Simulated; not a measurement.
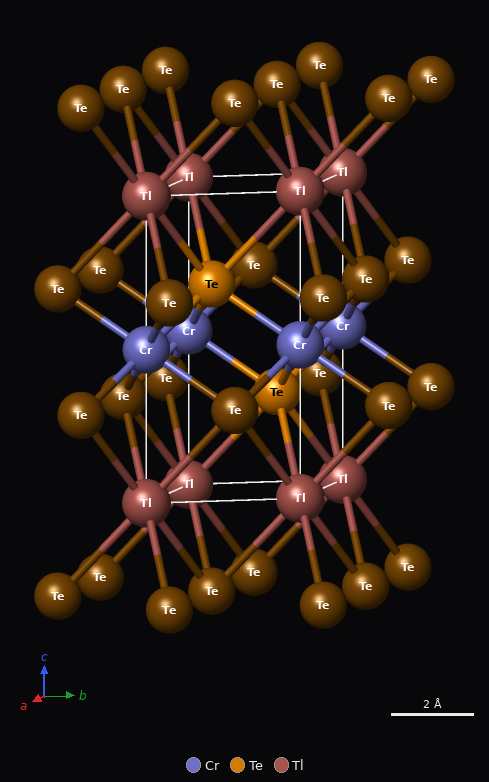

*The input geometry (ball-and-stick view of the cell of the calculation, seen slightly off an axis; neighbours outside the cell are drawn fainter). An atom can appear more than once, as a periodic image.*

Geometry relaxation, with input and output: TlCrTe₂ (part 1 of 2)

- system: TlCrTe₂ (P-3m1, 4 atoms in the cell)
- method: DFT PBEsol + D3(BJ), scalar-relativistic, plane waves, PAW, spin-polarised

The structure derives from a Materials Project entry. It belongs to a series of runs on one base structure; here: volume × 0.96. Figures and captions count atoms from 1; the log counts them from 0 in places.

The program's output
```
Engine: dft, aarch64-unknown-linux-gnu
Pseudopotentials: kind: paw
Pseudopotential: Cr, paw, valence charge 14, recommended cutoff 420 eV (normal), Cr.paw
Pseudopotential: Te, paw, valence charge 16, recommended cutoff 420 eV (normal), Te.paw
Pseudopotential: Tl, paw, valence charge 13, recommended cutoff 420 eV (normal), Tl.paw
Functional definition: PBEsol
  exchange = pbesol_x
  correlation = pbesol_c
Crystal: 4 atoms, lattice volume = 98.978 Å³
Basis set: ecut = 420 eV, 1933 PW (Γ), exchange–correlation on 54×54×108 points (8 copies of the dense FFT grid, shifted against one another)
Bands: 38, of which v1, the nominal top of the filled ones, is band 30 counted from 1 (29 counted from 0)
Symmetry: 12 space group operations
Space group: P-3m1 (ITA 164), of the structure as read, at distance tolerance 4.6e-5 Å
Magnetic group: BNS 164.85 (UNI 1315), of the structure as read, at distance tolerance 4.6e-5 Å
k-points: 24 of 144
Non-local potential: Cr, projectors of the file, l = 0: 3, l = 1: 2, l = 2: 3, l = 3: 1
Non-local potential: Te, projectors of the file, l = 0: 2, l = 1: 2, l = 2: 2, l = 3: 2
Non-local potential: Tl, projectors of the file, l = 0: 2, l = 1: 2, l = 2: 2, l = 3: 1
PAW form: soft (Blöchl's): semilocal exchange-correlation on the pseudo side does not see the compensation charge
PAW frozen core: Cr, regenerated for the run's functional, and the local potential with it (the file was generated under x = pbe(κ = 0.804, μ = 0.2195149727645171), c = pbe(β = 0.06672455060314922))
PAW frozen core: Te, regenerated for the run's functional, and the local potential with it (the file was generated under x = pbe(κ = 0.804, μ = 0.2195149727645171), c = pbe(β = 0.06672455060314922))
PAW frozen core: Tl, regenerated for the run's functional, and the local potential with it (the file was generated under x = pbe(κ = 0.804, μ = 0.2195149727645171), c = pbe(β = 0.06672455060314922))
PAW one-centre angular grid: Cr, 590 points (default); XC on 64 Gauss nodes
PAW one-centre angular grid: Te, 590 points (default); XC on 64 Gauss nodes
PAW one-centre angular grid: Tl, 590 points (default); XC on 64 Gauss nodes
Initial density: superposition of atomic densities (chi_scale 0.1, normalization cell)
Starting moments: Σ|m| = 3.16 μB on 1 of 4 sites
Initial wavefunctions: pseudopotential atomic-orbital guess
Functional: x = pbesol(κ = 0.804, μ = 0.12345679012345678), c = pbesol(β = 0.046)
SCF iter   1: F=—  HF=-28451.395566 eV  |F-HF|=—  |Δ(HF+E_count)|=         —  Δρ=3.75e-2 (↑3.75e-2 ↓2.75e-2)  dr2=4.22e0  dr2_m=1.10e-1  M=2.831 μB ∫|m|=3.140 μB  β_m=0.30  ethr=3.10e-3  ⟨swp⟩=7.4  Hψ=7551  notcnv=0
Mixer restart at iter 1: flushing history
preconditioner: auto → Resta (q_TF=auto, 2.503 Å⁻¹)  ε∞=5.2  [insulator: Δε(μ)=0.055 eV  Ē_g=10.152 eV  σ=0.050 eV  W_gap=0.52  n_scr=36 (ndim 8)  ℏωp=20.8 eV  f_vac=0.000  D(μ)=0.99/eV (n_scr^D=2)  ε∞_Penn≈5.2]
spin=Collinear: Resta preconditioning applied to the charge; magnetization (m = ρ↑ − ρ↓) channel mixes plain (no charge-response kernel on spin).
SCF iter   2: F=—  HF=-28450.636499 eV  |F-HF|=—  |Δ(HF+E_count)|=   7.59e-1  Δρ=1.52e-2 (↑1.36e-2 ↓1.52e-2)  dr2=8.13e-1  dr2_m=6.50e-2  M=2.856 μB ∫|m|=3.229 μB  β_m=0.38  ethr=3.10e-3  ⟨swp⟩=2.9  Hψ=4018  notcnv=0  defer=117
preconditioner: auto → Kerker (q_TF=auto, 2.503 Å⁻¹)  [metal: Δε(μ)=0.051 eV  Ē_g=10.061 eV  σ=0.050 eV  W_gap=0.46  n_scr=36 (ndim 8)  ℏωp=20.8 eV  f_vac=0.000  D(μ)=1.13/eV (n_scr^D=2)]
spin=Collinear: Kerker preconditioning applied to the charge; magnetization (m = ρ↑ − ρ↓) channel mixes plain (no charge-response kernel on spin).
SCF iter   3: F=—  HF=-28450.444528 eV  |F-HF|=—  |Δ(HF+E_count)|=   1.92e-1  Δρ=9.13e-3 (↑9.13e-3 ↓7.88e-3)  dr2=3.13e-1  dr2_m=3.56e-2  M=2.880 μB ∫|m|=3.281 μB  β_m=0.68  ethr=1.38e-3  ⟨swp⟩=2.0  Hψ=2379  notcnv=0  defer=117
SCF iter   4: F=—  HF=-28450.394498 eV  |F-HF|=—  |Δ(HF+E_count)|=   5.00e-2  Δρ=3.14e-3 (↑3.14e-3 ↓1.36e-3)  dr2=8.20e-2  dr2_m=1.93e-3  M=2.918 μB ∫|m|=3.347 μB  β_m=0.84  ethr=5.30e-4  ⟨swp⟩=2.3  Hψ=2397  notcnv=0  defer=115
SCF iter   5: F=—  HF=-28450.381727 eV  |F-HF|=—  |Δ(HF+E_count)|=         —  Δρ=1.80e-3 (↑1.80e-3 ↓1.04e-3)  dr2=8.24e-3  dr2_m=2.31e-4  M=2.926 μB ∫|m|=3.384 μB  β_m=0.84  ethr=1.39e-4  ⟨swp⟩=2.6  Hψ=2512  notcnv=0  defer=111
Mixer restart at iter 5: flushing history
SCF iter   6: F=—  HF=-28450.385341 eV  |F-HF|=—  |Δ(HF+E_count)|=   3.61e-3  Δρ=1.13e-3 (↑1.13e-3 ↓4.91e-4)  dr2=1.16e-3  dr2_m=4.20e-4  M=2.934 μB ∫|m|=3.399 μB  β_m=0.77  ethr=1.40e-5  ⟨swp⟩=2.1  Hψ=3642  notcnv=0  defer=107
SCF iter   7: F=—  HF=-28450.384604 eV  |F-HF|=—  |Δ(HF+E_count)|=   7.37e-4  Δρ=4.83e-4 (↑4.83e-4 ↓3.47e-4)  dr2=1.10e-3  dr2_m=7.38e-6  M=2.927 μB ∫|m|=3.394 μB  β_m=0.81  ethr=1.97e-6  ⟨swp⟩=2.0  Hψ=3478  notcnv=0  defer=107
SCF iter   8: F=—  HF=-28450.384484 eV  |F-HF|=—  |Δ(HF+E_count)|=   1.20e-4  Δρ=3.34e-4 (↑3.34e-4 ↓1.02e-4)  dr2=3.47e-4  dr2_m=1.88e-5  M=2.932 μB ∫|m|=3.399 μB  β_m=0.87  ethr=1.87e-6  ⟨swp⟩=2.0  Hψ=2145  notcnv=0  defer=107
SCF iter   9: F=—  HF=-28450.384499 eV  |F-HF|=—  |Δ(HF+E_count)|=   1.45e-5  Δρ=2.86e-4 (↑2.86e-4 ↓7.09e-5)  dr2=2.18e-4  dr2_m=1.35e-5  M=2.932 μB ∫|m|=3.399 μB  β_m=0.93  ethr=5.89e-7  ⟨swp⟩=1.0  Hψ=1824  notcnv=0  defer=107
SCF iter  10: F=—  HF=-28450.384475 eV  |F-HF|=—  |Δ(HF+E_count)|=   2.36e-5  Δρ=1.05e-4 (↑1.05e-4 ↓3.36e-5)  dr2=3.36e-5  dr2_m=1.55e-6  M=2.931 μB ∫|m|=3.398 μB  β_m=0.77  ethr=3.69e-7  ⟨swp⟩=1.5  Hψ=1896  notcnv=0  defer=107
SCF iter  11: F=—  HF=-28450.384471 eV  |F-HF|=—  |Δ(HF+E_count)|=   4.30e-6  Δρ=1.97e-5 (↑1.97e-5 ↓9.42e-6)  dr2=1.98e-6  dr2_m=3.53e-8  M=2.931 μB ∫|m|=3.398 μB  β_m=0.86  ethr=5.70e-8  ⟨swp⟩=1.7  Hψ=1957  notcnv=0  defer=107
SCF iter  12: F=—  HF=-28450.384471 eV  |F-HF|=—  |Δ(HF+E_count)|=   1.03e-7  Δρ=1.75e-6 (↑1.39e-6 ↓1.75e-6)  dr2=1.17e-8  dr2_m=3.63e-10  M=2.931 μB ∫|m|=3.398 μB  β_m=0.93  ethr=3.35e-9  ⟨swp⟩=2.0  Hψ=2136  notcnv=0  defer=107
SCF iter  13: F=-28450.384471 eV  HF=-28450.384471 eV  |F-HF|=2.22e-9  |Δ(HF+E_count)|=   6.71e-9  Δρ=8.70e-7 (↑8.70e-7 ↓7.41e-7)  dr2=3.82e-9  dr2_m=1.99e-11  M=2.931 μB ∫|m|=3.398 μB  ethr=1.98e-11  ⟨swp⟩=8.9  Hψ=7306  notcnv=0
SCF 1 converged in 13 iterations: F = -28450.384471 eV  dr2 = 3.82e-9
  greatest PAW one-centre occupation: 1.000 electrons in one spin orbital (limit 2), on the Cr atom at site 0 (counted from 0), in its partial waves of l = 0
relax step   1: F+E_penalty+E_count = -28450.38447060 eV  Δ(F+E_penalty+E_count) = +0.000e0 eV  max|allowed force component| = 9.440e-2 eV/Å  Δτ_max = 0.0000 Å  P = +2.320 GPa  Ω = 98.978 Å³  fix = [volume]  reactions: volume +2.320 GPa  (13 SCF iters, dr2 threshold 1.00e-7 eV, accepted)
Initial density: handed on by an earlier stage of this run
Starting moments: Σ|m| = 3.16 μB on 1 of 4 sites; this step starts from the density that it was given
Initial wavefunctions: those handed on with the density
iter 1 solved again at ethr=1.26e-6 eV; its pass at ethr=3.10e-3 eV (dr2=7.43e-4 eV) is discarded
SCF iter   1: F=—  HF=-28450.383910 eV  |F-HF|=—  |Δ(HF+E_count)|=         —  Δρ=9.40e-4 (↑9.40e-4 ↓5.59e-4)  dr2=5.87e-4  dr2_m=3.96e-4  M=2.941 μB ∫|m|=3.417 μB  β_m=0.65  ethr=1.26e-6  ⟨swp⟩=3.0  Hψ=9522  notcnv=0
preconditioner: auto → Kerker (q_TF=auto, 2.117 Å⁻¹)  [metal: Δε(μ)=0.048 eV  Ē_g=10.182 eV  σ=0.050 eV  W_gap=0.43  n_scr=22 (ndim 8)  ℏωp=20.8 eV  f_vac=0.007  D(μ)=2.23/eV (n_scr^D=10)]
spin=Collinear: Kerker preconditioning applied to the charge; magnetization (m = ρ↑ − ρ↓) channel mixes plain (no charge-response kernel on spin).
SCF iter   2: F=—  HF=-28450.383970 eV  |F-HF|=—  |Δ(HF+E_count)|=   5.93e-5  Δρ=2.76e-4 (↑2.11e-4 ↓2.76e-4)  dr2=4.22e-4  dr2_m=8.02e-6  M=2.937 μB ∫|m|=3.414 μB  β_m=0.51  ethr=9.95e-7  ⟨swp⟩=2.0  Hψ=3175  notcnv=0
SCF iter   3: F=—  HF=-28450.384162 eV  |F-HF|=—  |Δ(HF+E_count)|=   1.93e-4  Δρ=1.85e-4 (↑1.35e-4 ↓1.85e-4)  dr2=2.59e-4  dr2_m=8.01e-6  M=2.937 μB ∫|m|=3.415 μB  β_m=0.76  ethr=7.15e-7  ⟨swp⟩=1.6  Hψ=1979  notcnv=0
SCF iter   4: F=—  HF=-28450.384257 eV  |F-HF|=—  |Δ(HF+E_count)|=   9.47e-5  Δρ=1.17e-4 (↑1.17e-4 ↓4.67e-5)  dr2=7.77e-5  dr2_m=1.83e-6  M=2.935 μB ∫|m|=3.416 μB  β_m=0.87  ethr=4.39e-7  ⟨swp⟩=2.0  Hψ=2167  notcnv=0
SCF iter   5: F=—  HF=-28450.384226 eV  |F-HF|=—  |Δ(HF+E_count)|=   3.06e-5  Δρ=1.02e-4 (↑1.02e-4 ↓2.63e-5)  dr2=1.61e-5  dr2_m=1.55e-6  M=2.935 μB ∫|m|=3.417 μB  β_m=0.94  ethr=1.32e-7  ⟨swp⟩=2.2  Hψ=3285  notcnv=0
SCF iter   6: F=—  HF=-28450.384245 eV  |F-HF|=—  |Δ(HF+E_count)|=   1.85e-5  Δρ=4.13e-5 (↑4.13e-5 ↓1.25e-5)  dr2=3.59e-6  dr2_m=2.14e-7  M=2.935 μB ∫|m|=3.417 μB  β_m=0.97  ethr=2.73e-8  ⟨swp⟩=2.0  Hψ=3198  notcnv=0
SCF iter   7: F=—  HF=-28450.384248 eV  |F-HF|=—  |Δ(HF+E_count)|=   3.31e-6  Δρ=8.03e-6 (↑8.03e-6 ↓4.53e-6)  dr2=2.22e-7  dr2_m=4.17e-9  M=2.935 μB ∫|m|=3.417 μB  β_m=0.98  ethr=6.08e-9  ⟨swp⟩=2.1  Hψ=3207  notcnv=0
SCF iter   8: F=-28450.384248 eV  HF=-28450.384248 eV  |F-HF|=7.18e-8  |Δ(HF+E_count)|=   1.83e-7  Δρ=4.88e-6 (↑4.88e-6 ↓2.40e-6)  dr2=7.65e-8  dr2_m=1.59e-9  M=2.935 μB ∫|m|=3.417 μB  ethr=3.77e-10  ⟨swp⟩=2.8  Hψ=6963  notcnv=0
SCF 2 converged in 8 iterations: F = -28450.384248 eV  dr2 = 7.65e-8
relax step   2: F+E_penalty+E_count = -28450.38424807 eV  Δ(F+E_penalty+E_count) = +2.225e-4 eV  max|allowed force component| = 1.136e-1 eV/Å  Δτ_max = 0.0226 Å  P = +1.925 GPa  Ω = 98.978 Å³  energy of the carried Pulay correction = -4.210e-18 eV  fix = [volume]  (8 SCF iters, dr2 threshold 4.00e-7 eV, rejected (line search))
iter 1 solved again at ethr=3.26e-7 eV; its pass at ethr=3.10e-3 eV (dr2=1.92e-4 eV) is discarded
SCF iter   1: F=—  HF=-28450.385592 eV  |F-HF|=—  |Δ(HF+E_count)|=         —  Δρ=5.48e-4 (↑5.48e-4 ↓3.18e-4)  dr2=1.90e-4  dr2_m=1.38e-4  M=2.928 μB ∫|m|=3.404 μB  β_m=0.65  ethr=3.26e-7  ⟨swp⟩=3.0  Hψ=8673  notcnv=0
preconditioner: auto → Kerker (q_TF=auto, 2.118 Å⁻¹)  [metal: Δε(μ)=0.016 eV  Ē_g=10.193 eV  σ=0.050 eV  W_gap=0.18  n_scr=22 (ndim 8)  ℏωp=20.8 eV  f_vac=0.008  D(μ)=2.05/eV (n_scr^D=10)]
spin=Collinear: Kerker preconditioning applied to the charge; magnetization (m = ρ↑ − ρ↓) channel mixes plain (no charge-response kernel on spin).
SCF iter   2: F=—  HF=-28450.385588 eV  |F-HF|=—  |Δ(HF+E_count)|=   4.57e-6  Δρ=1.56e-4 (↑1.04e-4 ↓1.56e-4)  dr2=1.29e-4  dr2_m=2.86e-6  M=2.930 μB ∫|m|=3.406 μB  β_m=0.51  ethr=3.22e-7  ⟨swp⟩=2.0  Hψ=3189  notcnv=0
SCF iter   3: F=—  HF=-28450.385643 eV  |F-HF|=—  |Δ(HF+E_count)|=   5.49e-5  Δρ=1.03e-4 (↑7.04e-5 ↓1.03e-4)  dr2=7.99e-5  dr2_m=2.76e-6  M=2.930 μB ∫|m|=3.405 μB  β_m=0.76  ethr=2.18e-7  ⟨swp⟩=1.6  Hψ=1975  notcnv=0
SCF iter   4: F=—  HF=-28450.385670 eV  |F-HF|=—  |Δ(HF+E_count)|=   2.73e-5  Δρ=5.96e-5 (↑5.96e-5 ↓4.48e-5)  dr2=3.09e-5  dr2_m=1.27e-7  M=2.931 μB ∫|m|=3.405 μB  β_m=0.81  ethr=1.35e-7  ⟨swp⟩=2.0  Hψ=2081  notcnv=0
SCF iter   5: F=—  HF=-28450.385664 eV  |F-HF|=—  |Δ(HF+E_count)|=   6.25e-6  Δρ=4.40e-5 (↑4.40e-5 ↓1.14e-5)  dr2=2.57e-6  dr2_m=2.93e-7  M=2.931 μB ∫|m|=3.404 μB  β_m=0.91  ethr=5.23e-8  ⟨swp⟩=2.3  Hψ=3278  notcnv=0
SCF iter   6: F=—  HF=-28450.385667 eV  |F-HF|=—  |Δ(HF+E_count)|=   3.61e-6  Δρ=1.98e-5 (↑1.98e-5 ↓6.01e-6)  dr2=7.74e-7  dr2_m=4.89e-8  M=2.931 μB ∫|m|=3.404 μB  β_m=0.95  ethr=4.36e-9  ⟨swp⟩=2.0  Hψ=3199  notcnv=0
SCF iter   7: F=—  HF=-28450.385668 eV  |F-HF|=—  |Δ(HF+E_count)|=   8.12e-7  Δρ=4.81e-6 (↑4.81e-6 ↓2.75e-6)  dr2=8.04e-8  dr2_m=1.40e-9  M=2.931 μB ∫|m|=3.404 μB  β_m=0.98  ethr=1.31e-9  ⟨swp⟩=2.1  Hψ=3218  notcnv=0
SCF iter   8: F=—  HF=-28450.385668 eV  |F-HF|=—  |Δ(HF+E_count)|=   5.11e-8  Δρ=8.88e-7 (↑8.88e-7 ↓5.16e-7)  dr2=2.21e-9  dr2_m=5.35e-11  M=2.931 μB ∫|m|=3.404 μB  β_m=0.99  ethr=1.36e-10  ⟨swp⟩=2.1  Hψ=3209  notcnv=0
SCF iter   9: F=—  HF=-28450.385668 eV  |F-HF|=—  |Δ(HF+E_count)|=  7.39e-10  Δρ=5.30e-7 (↑5.30e-7 ↓2.15e-7)  dr2=8.28e-10  dr2_m=2.88e-11  M=2.931 μB ∫|m|=3.404 μB  β_m=0.99  ethr=3.75e-12  ⟨swp⟩=2.5  Hψ=3324  notcnv=0
SCF iter  10: F=—  HF=-28450.385668 eV  |F-HF|=—  |Δ(HF+E_count)|=  8.51e-10  Δρ=2.70e-7 (↑2.70e-7 ↓9.84e-8)  dr2=2.42e-10  dr2_m=8.29e-12  M=2.931 μB ∫|m|=3.404 μB  β_m=0.96  ethr=1.40e-12  ⟨swp⟩=2.1  Hψ=2510  notcnv=0
SCF iter  11: F=—  HF=-28450.385668 eV  |F-HF|=—  |Δ(HF+E_count)|=  1.56e-10  Δρ=2.45e-8 (↑2.45e-8 ↓1.39e-8)  dr2=3.14e-12  dr2_m=1.12e-13  M=2.931 μB ∫|m|=3.404 μB  β_m=0.98  ethr=1.00e-12  ⟨swp⟩=2.0  Hψ=2187  notcnv=0
SCF iter  12: F=-28450.385668 eV  HF=-28450.385668 eV  |F-HF|=0.00e0  |Δ(HF+E_count)|=  7.28e-12  Δρ=7.71e-8 (↑7.71e-8 ↓3.59e-8)  dr2=1.90e-11  dr2_m=4.60e-13  M=2.931 μB ∫|m|=3.404 μB  ethr=1.00e-12  ⟨swp⟩=2.3  Hψ=4587  notcnv=0
SCF 3 converged in 12 iterations: F = -28450.385668 eV  dr2 = 1.90e-11
relax step   3: F+E_penalty+E_count = -28450.38566826 eV  Δ(F+E_penalty+E_count) = -1.198e-3 eV  max|allowed force component| = 3.825e-3 eV/Å  Δτ_max = 0.0105 Å  P = +2.123 GPa  Ω = 98.978 Å³  fix = [volume]  reactions: volume +2.123 GPa  (12 SCF iters, accepted)
Initial wavefunctions: pseudopotential atomic-orbital guess (no wavefunctions were taken with the density)
iter 1 solved again at ethr=1.46e-7 eV; its pass at ethr=3.10e-3 eV (dr2=8.59e-5 eV) is discarded
```

Run time: the run behind this (4 atoms in its input) took 15 s of wall time on 4 threads of Arm Neoverse V1, with a peak memory of 0.56 GiB. Command: `dft run input.yaml --threads 4 --pin off --max-ram 8192MiB --backend cpu --events-out ev --progress --plain --runs-dir out`. The host was shared, and the program was a development build.
